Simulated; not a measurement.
# C_Si (−2) in a 54-atom cell of SiC (F-43m)

One charge state (−2) of a antisite in SiC (F-43m), run in a cell of 54 host atoms with 1 Si taken out and 1 C put in.

Method: plane-wave PAW DFT, r2SCAN; relaxation and single points of a defect supercell at fixed charge in a uniform background.

### Step 1. Set-up

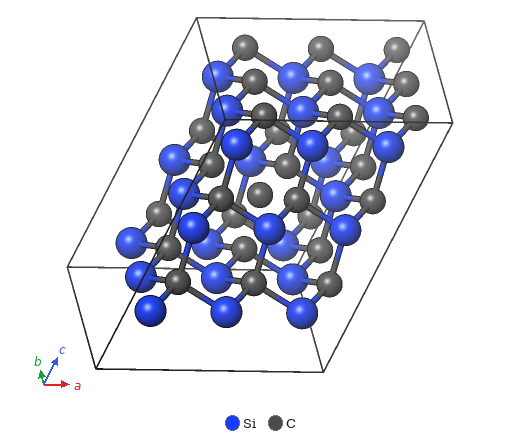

The starting structure, seen from a free direction (silicon blue, carbon dark grey).

The cell holds 54 atoms: 26 Si and 28 C. Cell: a = 9.242 Å, b = 9.242 Å, c = 9.242 Å, α = 60.0°, β = 60.0°, γ = 60.0°. It derives from SiC (space group F-43m). Nearest the centre at fractional (0.333, 0.667, 0.667): C35 at 0.00 Å, C30 at 1.89 Å, C34 at 1.89 Å, C36 at 1.89 Å, C18 at 1.89 Å, Si25 at 3.08 Å, Si23 at 3.08 Å, Si13 at 3.08 Å. The cell carries charge −2.

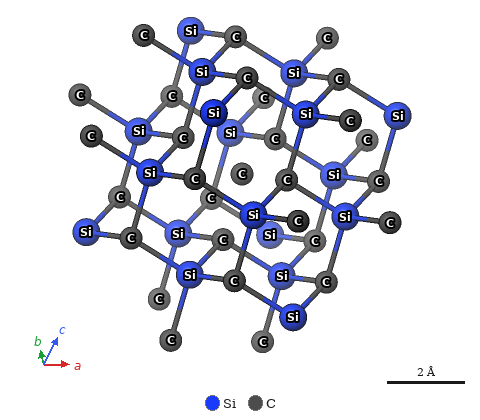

The atoms within 5 Å of the centre.

Known beforehand: the electronic dielectric constant, 7.06, and the static one, 10.43, computed on the host (DFPT, PBEsol, on the r2SCAN cell), and a cell off the functional's own equilibrium shifts the ionic part.

The cell's shortest repeat is 9.2 Å.

### Step 2. Relaxing the atoms, r2SCAN

Each atom starts 0.05 Å or so off its site in a random direction: a symmetric start keeps its symmetry, and would miss off-centre moves and Jahn–Teller distortions. Forces are taken on a 2×2×2 shifted mesh. The cell holds 2 electrons more than the neutral one, with a uniform background that keeps it neutral on the whole.

File qm2.relax/input.yaml:

```yaml
crystal:
  lattice:
    - [0.0, 6.53488873, 6.53488873]
    - [6.53488873, 0.0, 6.53488873]
    - [6.53488873, 6.53488873, 0.0]
  atoms:
    - { symbol: Si, position: [0.0, 0.0, 0.0] }
    - { symbol: C, position: [0.08333333, 0.08333333, 0.08333333] }
    - { symbol: Si, position: [0.0, 0.0, 0.33333333] }
    - { symbol: C, position: [0.08333333, 0.08333333, 0.41666667] }
    - { symbol: Si, position: [0.0, 0.0, 0.66666667] }
    - { symbol: C, position: [0.08333333, 0.08333333, 0.75] }
    - { symbol: Si, position: [0.0, 0.33333333, 0.0] }
    - { symbol: C, position: [0.08333333, 0.41666667, 0.08333333] }
    - { symbol: Si, position: [0.0, 0.33333333, 0.33333333] }
    - { symbol: C, position: [0.08333333, 0.41666667, 0.41666667] }
    - { symbol: Si, position: [0.0, 0.33333333, 0.66666667] }
    - { symbol: C, position: [0.08333333, 0.41666667, 0.75] }
    - { symbol: Si, position: [0.0, 0.66666667, 0.0] }
    - { symbol: C, position: [0.08333333, 0.75, 0.08333333] }
    - { symbol: Si, position: [0.0, 0.66666667, 0.33333333] }
    - { symbol: C, position: [0.08333333, 0.75, 0.41666667] }
    - { symbol: Si, position: [0.0, 0.66666667, 0.66666667] }
    - { symbol: C, position: [0.08333333, 0.75, 0.75] }
    - { symbol: Si, position: [0.33333333, 0.0, 0.0] }
    - { symbol: C, position: [0.41666667, 0.08333333, 0.08333333] }
    - { symbol: Si, position: [0.33333333, 0.0, 0.33333333] }
    - { symbol: C, position: [0.41666667, 0.08333333, 0.41666667] }
    - { symbol: Si, position: [0.33333333, 0.0, 0.66666667] }
    - { symbol: C, position: [0.41666667, 0.08333333, 0.75] }
    - { symbol: Si, position: [0.33333333, 0.33333333, 0.0] }
    - { symbol: C, position: [0.41666667, 0.41666667, 0.08333333] }
    - { symbol: Si, position: [0.33333333, 0.33333333, 0.33333333] }
    - { symbol: C, position: [0.41666667, 0.41666667, 0.41666667] }
    - { symbol: Si, position: [0.33333333, 0.33333333, 0.66666667] }
    - { symbol: C, position: [0.41666667, 0.41666667, 0.75] }
    - { symbol: Si, position: [0.33333333, 0.66666667, 0.0] }
    - { symbol: C, position: [0.41666667, 0.75, 0.08333333] }
    - { symbol: Si, position: [0.33333333, 0.66666667, 0.33333333] }
    - { symbol: C, position: [0.41666667, 0.75, 0.41666667] }
    - { symbol: C, position: [0.33333333, 0.66666667, 0.66666667] }
    - { symbol: C, position: [0.41666667, 0.75, 0.75] }
    - { symbol: Si, position: [0.66666667, 0.0, 0.0] }
    - { symbol: C, position: [0.75, 0.08333333, 0.08333333] }
    - { symbol: Si, position: [0.66666667, 0.0, 0.33333333] }
    - { symbol: C, position: [0.75, 0.08333333, 0.41666667] }
    - { symbol: Si, position: [0.66666667, 0.0, 0.66666667] }
    - { symbol: C, position: [0.75, 0.08333333, 0.75] }
    - { symbol: Si, position: [0.66666667, 0.33333333, 0.0] }
    - { symbol: C, position: [0.75, 0.41666667, 0.08333333] }
    - { symbol: Si, position: [0.66666667, 0.33333333, 0.33333333] }
    - { symbol: C, position: [0.75, 0.41666667, 0.41666667] }
    - { symbol: Si, position: [0.66666667, 0.33333333, 0.66666667] }
    - { symbol: C, position: [0.75, 0.41666667, 0.75] }
    - { symbol: Si, position: [0.66666667, 0.66666667, 0.0] }
    - { symbol: C, position: [0.75, 0.75, 0.08333333] }
    - { symbol: Si, position: [0.66666667, 0.66666667, 0.33333333] }
    - { symbol: C, position: [0.75, 0.75, 0.41666667] }
    - { symbol: Si, position: [0.66666667, 0.66666667, 0.66666667] }
    - { symbol: C, position: [0.75, 0.75, 0.75] }
  host:
    repeats: [3, 3, 3]
    atoms:
      - { symbol: Si, position: [0.0, 0.0, 0.0] }
      - { symbol: C, position: [0.25, 0.25, 0.25] }
total_charge: -2
basis:
  ecutwfc: 500
  xc_grid: 2
hamiltonian:
  xc: r2scan
  pseudopotentials: { kind: paw, paw: { folder: soft_1 } }
kpoints:
  mp_grid: { grid: [2, 2, 2], shift: [0.5, 0.5, 0.5] }
scf:
  occupations: { method: fixed }
  max_iter: 80
output:
  forces: true
  charged_corrections:
    epsilon: 7.06
    static_epsilon: 10.43
    defect_position: [0.333333, 0.666667, 0.666667]
relax:
  f_tol: 0.02
  max_steps: 80
  random_displacement: { amplitude: 0.05, seed: 1924 }
checkpoint:
  write: "../qm2.relax.run"
  compress: false
  write_wavefunctions: true
  write_every: 100000
```

The run is started by

```sh
> dft run input.yaml --threads 4 --pin off --max-ram 7536MiB --backend cpu --events-out ev --progress --plain --runs-dir out
```

Numbers of over 12 decimals in the logs are rounded to 6 here.

Log:

```text
[... repeated set-up lines and file paths are left out, and long positions are rounded to six places ...]
Engine: dft, x86_64-unknown-linux-gnu
Pseudopotentials: kind: paw
Pseudopotential: Si, paw, valence charge 4, recommended cutoff 500 eV (meta_gga), soft_1/Si.paw
Pseudopotential: C, paw, valence charge 4, recommended cutoff 500 eV (meta_gga), soft_1/C.paw
Functional definition: r2SCAN
  parameter k0 = 0.174
  parameter k1 = 0.065
  parameter a1 = 4.9479
  exchange = r2scan_x(k0 = k0, k1 = k1, a1 = a1)
  correlation = r2scan_c
Crystal: 54 atoms, lattice volume = 558.142 Å³
Basis set: ecut = 500 eV, 14163 PW (Γ), exchange–correlation on 144×144×144 points (8 copies of the dense FFT grid, shifted against one another)
Bands: 163, of which v1, the nominal top of the filled ones, is band 109 counted from 1 (108 counted from 0)
Symmetry: 1 space group operations
k-points: 4 of 8 (time reversal used)
Non-local potential: Si, projectors of the file, l = 0: 2, l = 1: 2, l = 2: 1
Non-local potential: C, projectors of the file, l = 0: 2, l = 1: 2, l = 2: 1
PAW form: soft (Blöchl's): semilocal exchange-correlation on the pseudo side does not see the compensation charge
PAW frozen core: Si, regenerated for the run's functional (the file was generated under x = pbe(κ = 0.804, μ = 0.219515), c = pbe(β = 0.066725))
PAW frozen core: C, regenerated for the run's functional (the file was generated under x = pbe(κ = 0.804, μ = 0.219515), c = pbe(β = 0.066725))
PAW one-centre angular grid: Si, 302 points (default); XC on 160 Gauss nodes
PAW one-centre angular grid: C, 302 points (default); XC on 219 of its mesh's 2255 points in the sphere
Initial density: superposition of atomic densities (chi_scale 0.1, normalization cell, long waves kept (reshape's long-wave potential 0.16 eV rms))
Initial wavefunctions: pseudopotential atomic-orbital guess
Functional: x = r2scan, c = r2scan; τ floored in thin density (d = 2e-4 eV/Å³)
SCF iter   1: F=—  HF=-23674.774540 eV  |F-HF|=—  |Δ(HF+E_count)|=         —  Δρ=1.27e-1  dr2=1.13e2  dr2_τ=1.32e1  ethr=3.10e-3  ⟨swp⟩=5.0  Hψ=2288  notcnv=0  defer=201
preconditioner: auto → Resta (q_TF=auto, 2.333 Å⁻¹)  ε∞=4.0  [insulator: Δε(μ)=0.032 eV  Ē_g=13.481 eV  n_scr=112 (ndim 8)  ℏωp=23.2 eV  f_vac=0.000  ε∞_Penn≈4.0]
SCF iter   2: F=—  HF=-23648.142962 eV  |F-HF|=—  |Δ(HF+E_count)|=    2.66e1  Δρ=4.87e-2  dr2=1.19e1  dr2_τ=1.34e0  ethr=3.10e-3  ⟨swp⟩=3.2  Hψ=1407  notcnv=0  defer=199
SCF iter   3: F=—  HF=-23648.605924 eV  |F-HF|=—  |Δ(HF+E_count)|=   4.63e-1  Δρ=1.95e-2  dr2=1.58e0  dr2_τ=9.26e-2  ethr=3.10e-3  ⟨swp⟩=2.0  Hψ=1024  notcnv=0  defer=204
SCF iter   4: F=—  HF=-23648.860786 eV  |F-HF|=—  |Δ(HF+E_count)|=   2.55e-1  Δρ=7.29e-3  dr2=4.44e-1  dr2_τ=3.46e-2  ethr=7.23e-4  ⟨swp⟩=3.0  Hψ=805  notcnv=0  defer=208
SCF iter   5: F=—  HF=-23648.822198 eV  |F-HF|=—  |Δ(HF+E_count)|=   3.86e-2  Δρ=1.23e-3  dr2=7.67e-3  dr2_τ=4.51e-4  ethr=2.03e-4  ⟨swp⟩=2.8  Hψ=803  notcnv=0  defer=208
SCF iter   6: F=—  HF=-23648.823645 eV  |F-HF|=—  |Δ(HF+E_count)|=   1.45e-3  Δρ=4.46e-4  dr2=1.78e-3  dr2_τ=1.36e-4  ethr=3.52e-6  ⟨swp⟩=2.8  Hψ=1066  notcnv=0  defer=208
SCF iter   7: F=—  HF=-23648.823672 eV  |F-HF|=—  |Δ(HF+E_count)|=   2.74e-5  Δρ=1.18e-4  dr2=8.76e-5  dr2_τ=4.76e-6  ethr=8.18e-7  ⟨swp⟩=2.0  Hψ=799  notcnv=0  defer=208
SCF iter   8: F=-23648.823689 eV  HF=-23648.823689 eV  |F-HF|=3.23e-8  |Δ(HF+E_count)|=   1.63e-5  Δρ=2.48e-5  dr2=3.30e-6  dr2_τ=2.55e-7  ethr=4.59e-9  ⟨swp⟩=5.0  Hψ=2244  notcnv=0
SCF 1 converged in 8 iterations: F = -23648.823689 eV  dr2 = 3.30e-6
  greatest PAW one-centre occupation: 0.667 electrons in one spin orbital (limit 2), on the C atom at site 9 (counted from 0), in its partial waves of l = 0
relax step   1: F+E_penalty+E_count = -23648.82368872 eV  Δ(F+E_penalty+E_count) = +0.000e0 eV  max|allowed force component| = 2.211e0 eV/Å  Δτ_max = 0.0000 Å  (8 SCF iters, dr2 threshold 1.00e-5 eV, accepted)
[... the SCF cycles and remarks between the steps are left out from here to the last step ...]
relax step   2: F+E_penalty+E_count = -23650.58559245 eV  Δ(F+E_penalty+E_count) = -1.762e0 eV  max|allowed force component| = 1.216e0 eV/Å  Δτ_max = 0.1181 Å  (6 SCF iters, dr2 threshold 1.00e-4 eV, accepted)
relax step   3: F+E_penalty+E_count = -23651.26837599 eV  Δ(F+E_penalty+E_count) = -6.828e-1 eV  max|allowed force component| = 1.363e-1 eV/Å  Δτ_max = 0.1208 Å  (6 SCF iters, dr2 threshold 9.25e-5 eV, accepted)
relax step   4: F+E_penalty+E_count = -23651.27286567 eV  Δ(F+E_penalty+E_count) = -4.490e-3 eV  max|allowed force component| = 5.310e-2 eV/Å  Δτ_max = 0.0104 Å  (5 SCF iters, dr2 threshold 1.16e-6 eV, accepted)
SCF iter   1: F=—  HF=-23651.273574 eV  |F-HF|=—  |Δ(HF+E_count)|=         —  Δρ=1.78e-4  dr2=1.88e-4  dr2_τ=1.65e-4  ethr=1.50e-6  ⟨swp⟩=5.0  Hψ=1308  notcnv=0  defer=208
SCF iter   2: F=—  HF=-23651.273593 eV  |F-HF|=—  |Δ(HF+E_count)|=   1.96e-5  Δρ=9.85e-5  dr2=4.94e-5  dr2_τ=5.21e-7  ethr=8.62e-8  ⟨swp⟩=2.0  Hψ=921  notcnv=0  defer=208
SCF iter   3: F=—  HF=-23651.273361 eV  |F-HF|=—  |Δ(HF+E_count)|=   2.32e-4  Δρ=1.63e-5  dr2=1.29e-6  dr2_τ=1.51e-7  ethr=2.26e-8  ⟨swp⟩=2.0  Hψ=816  notcnv=0  defer=189
SCF iter   4: F=—  HF=-23651.273362 eV  |F-HF|=—  |Δ(HF+E_count)|=   2.73e-7  Δρ=4.71e-6  dr2=1.09e-7  dr2_τ=1.08e-8  ethr=5.90e-10  ⟨swp⟩=2.0  Hψ=899  notcnv=0  defer=189
SCF iter   5: F=-23651.273362 eV  HF=-23651.273362 eV  |F-HF|=2.52e-9  |Δ(HF+E_count)|=   3.18e-8  Δρ=1.23e-6  dr2=9.12e-9  dr2_τ=1.33e-9  ethr=4.59e-11  ⟨swp⟩=4.0  Hψ=1871  notcnv=0
SCF 5 converged in 5 iterations: F = -23651.273362 eV  dr2 = 9.12e-9
relax step   5: F+E_penalty+E_count = -23651.27336173 eV  Δ(F+E_penalty+E_count) = -4.961e-4 eV  max|allowed force component| = 1.213e-2 eV/Å  Δτ_max = 0.0030 Å  (5 SCF iters, accepted)
NSCF: frozen V_eff on 4 k-points
the band table was solved once a step of the walk had ended and its energy, with any forces and stress, was formed, with the checks that follow a solve (3796 applications of the Hamiltonian). They found nothing against the state; [...]
iter 1 solved again at ethr=4.20e-12 eV; its pass at ethr=3.10e-3 eV (dr2=9.15e-9 eV) is discarded
SCF iter   1: F=—  HF=-23651.273362 eV  |F-HF|=—  |Δ(HF+E_count)|=         —  Δρ=1.23e-6  dr2=9.14e-9  dr2_τ=1.33e-9  ethr=4.20e-12  ⟨swp⟩=1.0  Hψ=1820  notcnv=0
SCF iter   2: F=-23651.273362 eV  HF=-23651.273362 eV  |F-HF|=7.68e-10  |Δ(HF+E_count)|=    0.00e0  Δρ=5.61e-7  dr2=1.59e-9  dr2_τ=1.07e-10  ethr=4.19e-12  ⟨swp⟩=3.0  Hψ=1481  notcnv=0
SCF 6 converged in 2 iterations: F = -23651.273362 eV  dr2 = 1.59e-9
NSCF: frozen V_eff on 4 k-points
the band table was solved once a step of the walk had ended and its energy, with any forces and stress, was formed, with the checks that follow a solve (2430 applications of the Hamiltonian). They found nothing against the state; [...]
SCF converged after 2 iterations
Free energy (F): -23651.273362 eV
Harris-Foulkes:  -23651.273362 eV  (|F-HF|=7.68e-10)
Internal energy: -23651.273362 eV  (E = F + TS)
E sigma→0 (E₀):  -23651.273362 eV
Fermi energy:    11.944909 eV
--- Per-component energies (eV) ---
  E_band       = 665.767542
  E_kinetic    = 3658.591114
  E_local      = -2650.453133  (includes V_loc(G=0)·N_el)
  E_nonlocal   = 1192.065624
  E_hartree    = 890.531212
  E_xc         = -2742.237357
  E_vxc        = -3208.684229  (∫ρ·V_xc dr)
  E_paw        = -16319.734110  (= ΣΔE_a)
  E_vpaw       = -257.656645  (= ΣTr[D̂ρ^β])
  E_aug_tail   = 0.000385  (compensation charges beyond the density's cutoff)
  E_vtau       = 150.842028  (kinetic-family band-sum trace: ∫τ·v_τ [+ j·A + Jᵃ·Aᵃ] dr)
  E_ewald      = -7677.356168
  E_core_change = -2.680929  (= ΣΔE_core)
  E_smearing   = -0.000000  (= −TS)
  E_closure    = 0.000000  (closes the sum)
  E_deformation_potential = -35.694215  (in the stress; not in F)
  Σ components = -23651.273362   (vs F -23651.273362, Δ=0.00e0)
--- Forces (eV/Å), atoms counted from 1 ---
  atom   1  Si    -0.00181137     0.00271486     0.00236694
  atom   2  C     -0.00148425    -0.00133351    -0.00072743
  [... 2 atoms left out ...]
  atom   5  Si    -0.00217950     0.00136110    -0.00011587
  [... 7 atoms left out ...]
  atom  13  Si    -0.00360264     0.00324561     0.00212184
  [... 4 atoms left out ...]
  atom  18  C     -0.00349388     0.00198139     0.00993161
  [... 4 atoms left out ...]
  atom  23  Si    -0.00153130     0.00511721    -0.00351694
  [... 6 atoms left out ...]
  atom  30  C     -0.00030461    -0.00305486    -0.00304267
  atom  31  Si    -0.00395869    -0.00526844     0.00371346
  [... 2 atoms left out ...]
  atom  34  C      0.01195035     0.00303979    -0.00681868
  atom  35  C     -0.00353766     0.01212757    -0.00134842
  atom  36  C      0.00367270    -0.00736003     0.00396528
  [... 16 atoms left out ...]
  atom  53  Si     0.00316418    -0.00400638    -0.00345967
  [... 1 atom left out ...]
  max |Σ_I F_I| component: 2.92e-3 eV/Å
--- Charged-cell corrections in eV (Makov–Payne, q = -2.000 e, ε = 10.430) ---
  F (periodic)     = -23651.273362  (uncorrected; the corrections below are reported, never added to it)
  E_corr1          = +0.968625  (monopole, q²α_M/2εL)
  F Makov-Payne    = -23650.304737  (F + E_corr1; no measured alignment; for a localised charge, not one spread in a band: unchecked)
  no potential alignment in this run, which stands beside a crystal: run the host's input off dft write-host-input, and read the two finished runs by dft place-levels (neither reads a slab, a wire or a sheet, whose cell leaves a vacuum)
--- Band table (eV) ---
  k-point 0: bands = ["-6.9769", "-6.0015", "-5.4660", "-5.0449", [... 155 left out ...] "17.6802", "18.0248", "18.0250", "18.2131"]
  k-point 1: bands = ["-6.6805", "-6.2347", "-5.8585", "-5.5407", [... 155 left out ...] "17.7763", "17.7801", "17.8463", "17.9049"]
  [... further k-points left out ...]
--- Relaxed structure (5 steps of the walk, 5 accepted, 0 SCFs on fresh bases) ---
  F+E_penalty+E_count = -23651.27336173 eV   max|allowed force component| = 1.213e-2 eV/Å
  atoms:
    - { symbol: Si, position: [-0.000176, -0.000977, -0.000226] }
    - { symbol: C, position: [0.083332, 0.082348, 0.083107] }
    [... 2 atoms left out ...]
    - { symbol: Si, position: [0.004799, -0.003754, 0.665706] }
    [... 7 atoms left out ...]
    - { symbol: Si, position: [0.004782, 0.664963, -0.002995] }
    [... 4 atoms left out ...]
    - { symbol: C, position: [0.107637, 0.741113, 0.741888] }
    [... 4 atoms left out ...]
    - { symbol: Si, position: [0.331734, -0.003169, 0.665212] }
    [... 6 atoms left out ...]
    - { symbol: C, position: [0.408373, 0.440468, 0.741858] }
    - { symbol: Si, position: [0.331721, 0.664447, -0.002377] }
    [... 2 atoms left out ...]
    - { symbol: C, position: [0.408417, 0.741118, 0.441103] }
    - { symbol: C, position: [0.332965, 0.665813, 0.666472] }
    - { symbol: C, position: [0.408254, 0.740938, 0.741757] }
    [... 16 atoms left out ...]
    - { symbol: Si, position: [0.664106, 0.664449, 0.665219] }
    [... 1 atom left out ...]
```

Wall time 2.4 min (4 threads of Intel Xeon Platinum 8259CL at 2.50GHz (Skylake/Cascade Lake), shared host); peak memory 2.8 GiB; 9.1 min of CPU time.

Step by step:

```csv
step,energy less that of the first step (eV),largest force component (eV/Å)
1,0.0000,2.2112
2,-1.7619,1.2163
3,-2.4447,0.1363
4,-2.4492,0.0531
5,-2.4497,0.0121
```

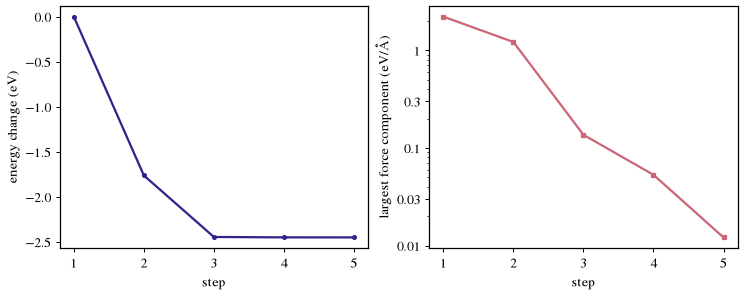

Energy and largest force along the relaxation.

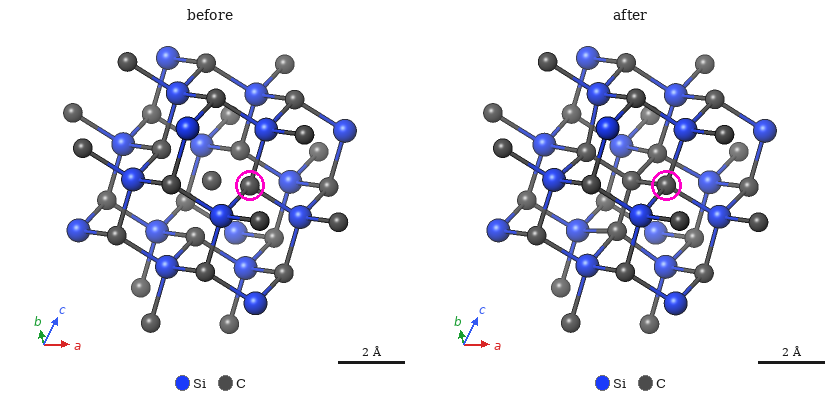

Before and after: the atoms that start within 5 Å of the centre. C30, which moves most, is ringed if it is among them.

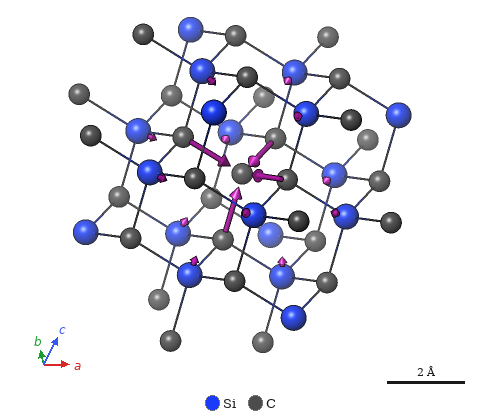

Displacements in the relaxation from the typed sites near the centre, exaggerated, the mean shift taken out; the longest in the cell stands for 0.19 Å.

The atoms that moved most (Å, from the sites as typed, ahead of the random displacement, the mean shift of all atoms taken out):

```csv
atom,dx,dy,dz,length
C30,0.108,-0.105,0.108,0.186
C18,-0.105,0.108,0.108,0.185
C36,-0.107,-0.107,-0.107,0.185
C34,0.108,0.108,-0.105,0.185
Si47,0.027,-0.025,0.014,0.040
Si5,-0.025,0.027,0.014,0.039
Si21,0.014,0.027,-0.025,0.039
Si51,0.027,0.014,-0.025,0.039
```

The largest force component ends at 0.0121 eV/Å, within the tolerance of 0.02 eV/Å. The energy fell by 2.45 eV, counted from the randomly displaced start.

Neighbours of C35 at the end:

```csv
atom,distance (Å)
C18,1.700
C30,1.700
C34,1.701
C36,1.703
Si5,3.043
Si21,3.043
Si13,3.044
Si51,3.044
Si47,3.044
Si25,3.044
Si17,3.045
Si33,3.045
Si29,3.045
Si23,3.048
Si53,3.048
Si31,3.048
```

Among the atoms that came to bonding distance: C18–C35 1.70 Å (from 1.89); C30–C35 1.70 Å (from 1.89); C34–C35 1.70 Å (from 1.89).

(Continued in part 2 of 2.)

[Logs are printed without paths, hosts, clocks, repeated set-up lines and the standing remarks that a program may print on its own settings, such as how far it seeks lower states.]

[Hosts, paths, dates, database ids (printed as entryN), source tags and the programs' standing remarks are cut or masked in the printed files.]

[A defect's name tells the site on which it was built; relaxed atoms can leave that site.]

[For some hosts the program warned that the k-mesh of the response run may be too coarse for force constants and the static dielectric constant; such warnings are not shown here.]
